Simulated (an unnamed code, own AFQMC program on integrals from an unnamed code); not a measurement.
# GaH₃Se (singlet): quantum Monte Carlo beside coupled cluster at distance Ga1–Se2 = 7.888 Å, cc-pVDZ, part 2 of 2

unnamed code, Gaussian basis, and an in-house AFQMC program on its integrals; all values are calculated; cc-pVDZ, frozen cores. Earlier steps stand in the parts before.

### Step 12. UHF

File in.yaml:

```yaml
crystal:
  periodic: [false, false, false]
  atoms:
    - {symbol: Ga, position_ang: [0.000000, -0.227919, 2.897936]}
    - {symbol: Se, position_ang: [0.000000, -0.383620, -4.988527]}
    - {symbol: H, position_ang: [0.000000, 1.159057, 3.612481]}
    - {symbol: H, position_ang: [0.000000, -1.627093, 3.588406]}
    - {symbol: H, position_ang: [0.000000, 1.079576, -5.110297]}
basis:
  gaussian: {orbitals: cc-pVDZ}
magnetization: {spin_polarized: true, initial_magnetization: 0}
hamiltonian: {xc: hf}
output: {orbitals: {seedname: orbitals}}
```

Run with:

```bash
$ dft run in.yaml --threads 1 --pin off --events-out ev --progress --plain --max-ram 1382MiB
```

The program printed, cut to the lines that bear on the results:

```text
Functional definition: HF
  name "HF"
  cite "Fock, Z. Phys. 61, 126 (1930) doi:10.1007/BF01340294"
  parent pbe
[...]
777 factors; integrals over basis functions are off by at most 8.7e-4 eV
[...]
mean field -117681.17731843 eV, -4324.7034992855 hartree, gradient 5.8e-6 eV, S^2 1.011878; 5 other end points of the search recorded, 0 dependent functions left out
reference -117681.17731843 eV, -4324.7034992855 hartree; 34, 34 occupied and 35, 35 virtual orbitals, 777 factors
Total energy: -117681.17731843 eV, -4324.7034992855 hartree
```

Wall time 15 s (1 thread of Arm Neoverse N1, shared host).

From the report: ⟨S²⟩ of the determinant 1.012 (pure singlet: 0.00). The determinant is far from a pure spin state, so its energy mixes those of several spin states (harmless only where they are near-degenerate, as at dissociation).

### Step 13. CCSD(T) on UHF

Changes to in.yaml since step 12:

```diff
@@ -11,3 +11,2 @@
 magnetization: {spin_polarized: true, initial_magnetization: 0}
-hamiltonian: {xc: hf}
-output: {orbitals: {seedname: orbitals}}
+correlation: {method: ccsd_t, electrons: outside_noble_gas, hamiltonian_folder: ham}
```

Launched as before.

The program printed, cut to the lines that bear on the results:

```text
Functional definition: HF
  name "HF"
  cite "Fock, Z. Phys. 61, 126 (1930) doi:10.1007/BF01340294"
  parent pbe
[...]
777 factors; integrals over basis functions are off by at most 8.7e-4 eV
[...]
mean field -117681.17731843 eV, -4324.7034992855 hartree, gradient 3.4e-10 eV, S^2 1.011878; 15 other end points of the search recorded, 0 dependent functions left out
determinant -117681.17731843 eV, -4324.7034992855 hartree, with singles and doubles -117686.38109736 eV, -4324.8947346337 hartree
determinant -117681.17542046 eV, -4324.7034295364 hartree, with singles and doubles -117686.37922304 eV, -4324.8946657538 hartree
determinant -117679.49599311 eV, -4324.6417117194 hartree, with singles and doubles -117684.86987532 eV, -4324.8391982481 hartree
determinant -117679.48814997 eV, -4324.6414234895 hartree, with singles and doubles -117684.86302891 eV, -4324.8389466473 hartree
determinant -117681.17731843 eV, -4324.7034992855 hartree, with singles and doubles -117686.38119296 eV, -4324.8947381469 hartree
determinant -117681.17542046 eV, -4324.7034295364 hartree, with singles and doubles -117686.37932421 eV, -4324.8946694718 hartree
determinant -117677.45889052 eV, -4324.5668495802 hartree, with singles and doubles -117684.90120867 eV, -4324.8403497274 hartree
28 core orbitals not correlated: weight in the atoms' cores, before any rotation towards them, 0.999 or more for the frozen orbitals, at most 0.001 for the correlated occupied ones
reference -117681.17731843 eV, -4324.7034992855 hartree; 6, 6 occupied and 35, 35 virtual orbitals, 777 factors
second order -4.17158614 eV of doubles, -0.00000000 eV of singles
cycle   1  -5.20387837 eV  change   -3.9e-6 eV  update   2.8e-6
perturbative correction -0.08069790 eV, -0.0029655932 hartree
Total energy: -117686.46189471 eV, -4324.8977038816 hartree
```

Run time: 67 s. Hardware: 1 thread of Arm Neoverse N1, shared host.

From the report: ⟨S²⟩ of the determinant 1.012 (pure singlet: 0.00); correlation -5.2846 eV; T1 0.010; largest double amplitude 0.07. The determinant is far from a pure spin state, so its energy mixes those of several spin states (harmless only where they are near-degenerate, as at dissociation).

This run also writes the integrals to the folder ham.

### Step 14. CCSDT(Q) on UHF

Changes to in.yaml since step 13:

```diff
@@ -11,2 +11,2 @@
 magnetization: {spin_polarized: true, initial_magnetization: 0}
-correlation: {method: ccsd_t, electrons: outside_noble_gas, hamiltonian_folder: ham}
+correlation: {method: ccsdt_q, electrons: outside_noble_gas}
```

Launched as before.

The program printed, cut to the lines that bear on the results:

```text
Functional definition: HF
  name "HF"
  cite "Fock, Z. Phys. 61, 126 (1930) doi:10.1007/BF01340294"
  parent pbe
[...]
1307 factors; integrals over basis functions are off by at most 1.4e-7 eV
[...]
mean field -117681.17743752 eV, -4324.7035036619 hartree, gradient 9.9e-11 eV, S^2 1.011878; 16 other end points of the search recorded, 0 dependent functions left out
determinant -117681.17743752 eV, -4324.7035036619 hartree, with singles and doubles -117686.38123388 eV, -4324.8947396509 hartree
determinant -117681.17553976 eV, -4324.7034339205 hartree, with singles and doubles -117686.37935982 eV, -4324.8946707804 hartree
determinant -117679.49611046 eV, -4324.6417160319 hartree, with singles and doubles -117684.87000730 eV, -4324.8392030984 hartree
determinant -117679.48826730 eV, -4324.6414278013 hartree, with singles and doubles -117684.86316055 eV, -4324.8389514850 hartree
determinant -117681.17743752 eV, -4324.7035036619 hartree, with singles and doubles -117686.38132954 eV, -4324.8947431661 hartree
determinant -117681.17553976 eV, -4324.7034339205 hartree, with singles and doubles -117686.37946111 eV, -4324.8946745028 hartree
determinant -117677.45900553 eV, -4324.5668538067 hartree, with singles and doubles -117684.90134228 eV, -4324.8403546377 hartree
28 core orbitals not correlated: weight in the atoms' cores, before any rotation towards them, 0.999 or more for the frozen orbitals, at most 0.001 for the correlated occupied ones
reference -117681.17743752 eV, -4324.7035036619 hartree; 6, 6 occupied and 35, 35 virtual orbitals, 1307 factors
second order -4.17163022 eV of doubles, -0.00000000 eV of singles
cycle   1  -4.92012354 eV  change   -7.5e-1 eV  update   6.8e-2
[...]
cycle  16  -5.30525435 eV  change   -4.1e-7 eV  update   1.5e-6
perturbative correction -0.00375659 eV, -0.0001380520 hartree
Total energy: -117686.48644846 eV, -4324.8986062152 hartree
```

Run time: 2.2 min. Hardware: 1 thread of Arm Neoverse N1, shared host; peak memory 0.53 GiB.

From the report: ⟨S²⟩ of the determinant 1.012 (pure singlet: 0.00); correlation -5.3090 eV; T1 0.010; largest double amplitude 0.07. The determinant is far from a pure spin state, so its energy mixes those of several spin states (harmless only where they are near-degenerate, as at dissociation).

### Step 15. Phaseless AFQMC, CISD trial on UHF

It reads the integrals that the CCSD(T) run on this determinant wrote.

Run with:

```bash
$ afqmc ham --method phaseless --trial cisd --walkers 60 --populations 1 --least-time 40 --time-step 0.005 --steps-per-block 50 --equilibration-blocks 40 --max-blocks 300 --target-error 0.00084 --factor-cut 1e-05 --start spin_pure --seed 7631 --release-times 0.24,0.51,0.99,1.62,2.4 --release-step 0.03 --release-every 4 --taylor-order 6
```

The program printed:

```text
orbitals 41  electrons 6 6  factors 295 of 777
reference energy -4324.70349929 Eh
CCSD correlation -0.19123877 Eh in 11 cycles, weight of the determinant in the CISD state 0.8913
energy of the start -4324.894460 Eh
 block  time / (1/Eh)  mean weight  energy / Eh
     1     0.250  1.0004  -4324.891615
     2     0.500  0.9986  -4324.891898
     3     0.750  1.0000  -4324.892919
     4     1.000  0.9976  -4324.894783
     5     1.250  1.0011  -4324.895552
     6     1.500  0.9999  -4324.895301
     7     1.750  1.0009  -4324.895058
     8     2.000  0.9998  -4324.894673
     9     2.250  0.9991  -4324.895338
    10     2.500  1.0000  -4324.897331
    11     2.750  1.0019  -4324.897294
    16     4.000  1.0012  -4324.897990
    21     5.250  0.9997  -4324.899700
    26     6.500  0.9985  -4324.896338
    31     7.750  0.9991  -4324.901074
    36     9.000  0.9989  -4324.896231
    41    10.250  0.9990  -4324.896633
    46    11.500  0.9984  -4324.897212
    51    12.750  0.9994  -4324.897634
    56    14.000  0.9991  -4324.899672
    61    15.250  1.0009  -4324.900101
    66    16.500  0.9996  -4324.898459
    71    17.750  1.0003  -4324.896905
    76    19.000  1.0000  -4324.898026
    81    20.250  0.9991  -4324.898372
    86    21.500  1.0011  -4324.895760
    91    22.750  0.9996  -4324.896227
    96    24.000  0.9996  -4324.900517
   101    25.250  1.0018  -4324.896126
   106    26.500  1.0009  -4324.899210
   111    27.750  0.9994  -4324.895515
   116    29.000  1.0030  -4324.896872
   121    30.250  0.9993  -4324.901983
   126    31.500  0.9996  -4324.899844
   131    32.750  1.0003  -4324.901107
   136    34.000  1.0007  -4324.897541
   141    35.250  0.9987  -4324.898615
   146    36.500  1.0007  -4324.900154
   151    37.750  1.0012  -4324.897451
   156    39.000  0.9997  -4324.901958
   161    40.250  0.9990  -4324.899173
   166    41.500  1.0001  -4324.897903
   171    42.750  1.0005  -4324.897809
   176    44.000  1.0020  -4324.898331
   181    45.250  0.9999  -4324.896328
   186    46.500  0.9999  -4324.899987
   191    47.750  1.0004  -4324.897689
   196    49.000  1.0000  -4324.901351
blocks merged  error / Eh  count
     1  0.000173  160
     2  0.000205  80
     4  0.000242  40
     8  0.000269  20
    16  0.000297  10
released: time / (1/Eh)  energy / Eh  error  mean overlap
  0.24  -4324.898825  0.000233  0.9967
  0.51  -4324.898855  0.000245  0.9762
  0.99  -4324.898667  0.000216  0.9859
  1.62  -4324.898637  0.000383  0.9782
  2.40  -4324.898931  0.000291  0.9713
energy -4324.898364 +/- 0.000269 Eh
```

Hardware: 1 thread of Arm Neoverse N1, shared host.

Energy -117686.4799 ± 0.0073 eV. Caveats: constraint bias not in the error.

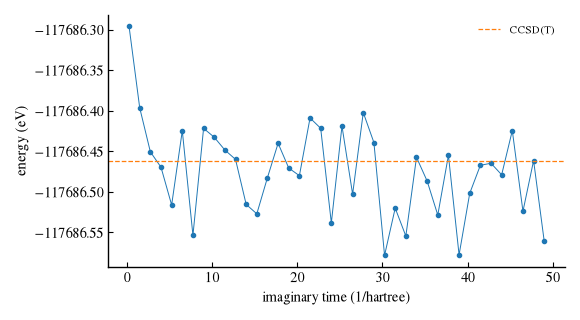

Block energies along the walk.

### Step 16. Phaseless AFQMC, single-determinant trial on UHF

It reads the integrals that the CCSD(T) run on this determinant wrote.

Run with:

```bash
$ afqmc ham --method phaseless --trial hf --walkers 120 --populations 1 --least-time 40 --time-step 0.005 --steps-per-block 20 --equilibration-blocks 160 --max-blocks 600 --target-error 0.00252 --factor-cut 1e-05 --start spin_pure --seed 7947 --taylor-order 6
```

The program printed:

```text
orbitals 41  electrons 6 6  factors 295 of 777
reference energy -4324.70349929 Eh
CCSD correlation -0.19123877 Eh in 11 cycles, weight of the determinant in the CISD state 0.8913
energy of the start -4324.703653 Eh
 block  time / (1/Eh)  mean weight  energy / Eh
     1     0.100  1.0014  -4324.736977
     2     0.200  1.0004  -4324.763050
     3     0.300  1.0029  -4324.787044
     4     0.400  1.0006  -4324.802090
     5     0.500  0.9997  -4324.813510
     6     0.600  1.0005  -4324.829057
     7     0.700  1.0002  -4324.834034
     8     0.800  0.9993  -4324.848901
     9     0.900  1.0011  -4324.866201
    10     1.000  0.9992  -4324.873920
    15     1.500  0.9995  -4324.884271
    29     2.900  1.0001  -4324.887861
    43     4.300  1.0013  -4324.903666
    57     5.700  1.0009  -4324.906380
    71     7.100  1.0009  -4324.908478
    85     8.500  1.0015  -4324.895130
    99     9.900  0.9999  -4324.907500
   113    11.300  1.0000  -4324.885934
   127    12.700  0.9998  -4324.889699
   141    14.100  1.0013  -4324.900047
   155    15.500  1.0008  -4324.904089
   169    16.900  0.9967  -4324.888008
   183    18.300  0.9994  -4324.885869
   197    19.700  1.0018  -4324.907197
   211    21.100  1.0034  -4324.904345
   225    22.500  0.9996  -4324.888603
   239    23.900  0.9995  -4324.910858
   253    25.300  1.0013  -4324.881356
   267    26.700  0.9990  -4324.910398
   281    28.100  1.0016  -4324.883691
   295    29.500  1.0007  -4324.889731
   309    30.900  1.0000  -4324.877946
   323    32.300  1.0009  -4324.890950
   337    33.700  1.0020  -4324.894167
   351    35.100  0.9990  -4324.897683
   365    36.500  1.0003  -4324.886450
   379    37.900  1.0012  -4324.906929
   393    39.300  0.9997  -4324.896868
   407    40.700  0.9987  -4324.892258
   421    42.100  0.9987  -4324.883375
   435    43.500  0.9987  -4324.913927
   449    44.900  0.9988  -4324.899966
   463    46.300  0.9992  -4324.898531
   477    47.700  1.0004  -4324.878542
   491    49.100  1.0006  -4324.884478
   505    50.500  1.0007  -4324.892881
   519    51.900  1.0001  -4324.880817
   533    53.300  1.0016  -4324.879128
   547    54.700  0.9993  -4324.875747
blocks merged  error / Eh  count
     1  0.000527  400
     2  0.000701  200
     4  0.000886  100
     8  0.001028  50
    16  0.001051  25
    32  0.001155  12
energy -4324.894873 +/- 0.001051 Eh
```

Energy -117686.3849 ± 0.0286 eV. Caveats: constraint bias not in the error.

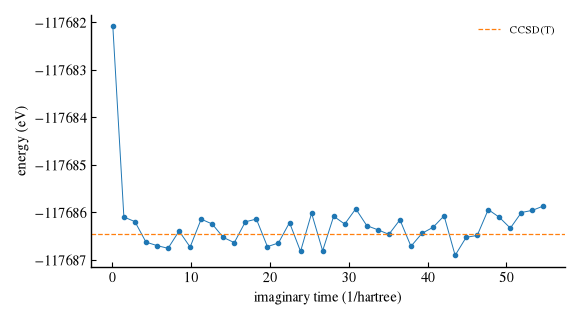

Block energies along the walk.

### Step 17. AFQMC on the ladder

On the RHF determinant, counted from CCSDT(Q) (a yardstick, not exact):

| level | energy (eV) | from CCSDT(Q) (kcal/mol) | statistical error (kcal/mol) |
| --- | --- | --- | --- |
| HF | -117677.4589 | +209.82 |  |
| MP2 | -117685.1152 | +33.26 |  |
| CCSD | -117685.6834 | +20.16 |  |
| CCSD(T) | -117687.4093 | -19.64 |  |
| CCSDT(Q) | -117686.5575 | 0.00 |  |
| Phaseless AFQMC, CISD trial, step 0.005, 60 walkers | -117685.9265 | +14.55 | 1.06 |
| Phaseless AFQMC, single-determinant trial, step 0.005, 120 walkers | -117684.7691 | +41.24 | 2.12 |

On the UHF determinant, counted from CCSDT(Q) (a yardstick, not exact):

| level | energy (eV) | from CCSDT(Q) (kcal/mol) | statistical error (kcal/mol) |
| --- | --- | --- | --- |
| HF | -117681.1773 | +122.43 |  |
| MP2 | -117685.3489 | +26.23 |  |
| CCSD | -117686.3812 | +2.43 |  |
| CCSD(T) | -117686.4619 | +0.57 |  |
| CCSDT(Q) | -117686.4864 | 0.00 |  |
| Phaseless AFQMC, CISD trial, step 0.005, 60 walkers | -117686.4799 | +0.15 | 0.17 |
| Phaseless AFQMC, single-determinant trial, step 0.005, 120 walkers | -117686.3849 | +2.34 | 0.66 |

The functionals' totals stand on their own zeros and serve differences with other points: PBE -117753.820 eV; r2SCAN -117771.095 eV; PBE0 -117757.145 eV; B3LYP -117774.410 eV; wB97M-V -117765.011 eV; B2PLYP -117748.758 eV.

### Step 18. What came out

What follows sums up all 2 parts.

| quantity | value |
| --- | --- |
| CCSD(T) on RHF from CCSDT(Q) | -19.64 kcal/mol |
| Phaseless AFQMC, CISD trial on RHF from CCSDT(Q) | +14.55 ± 1.06 kcal/mol |
| Phaseless AFQMC, single-determinant trial on RHF from CCSDT(Q) | +41.24 ± 2.12 kcal/mol |
| CCSD(T) on UHF from CCSDT(Q) | +0.57 kcal/mol |
| Phaseless AFQMC, CISD trial on UHF from CCSDT(Q) | +0.15 ± 0.17 kcal/mol |
| Phaseless AFQMC, single-determinant trial on UHF from CCSDT(Q) | +2.34 ± 0.66 kcal/mol |

In words: On RHF the phaseless walk with the CISD trial lies +14.55 kcal/mol from CCSDT(Q), 14 times its error bar. A single-determinant trial moves the result by +26.69 kcal/mol. On UHF the phaseless walk with the CISD trial lies +0.15 kcal/mol from CCSDT(Q), within three error bars. Error bars are statistical and leave out the constraint, the time step and what remains of the start.
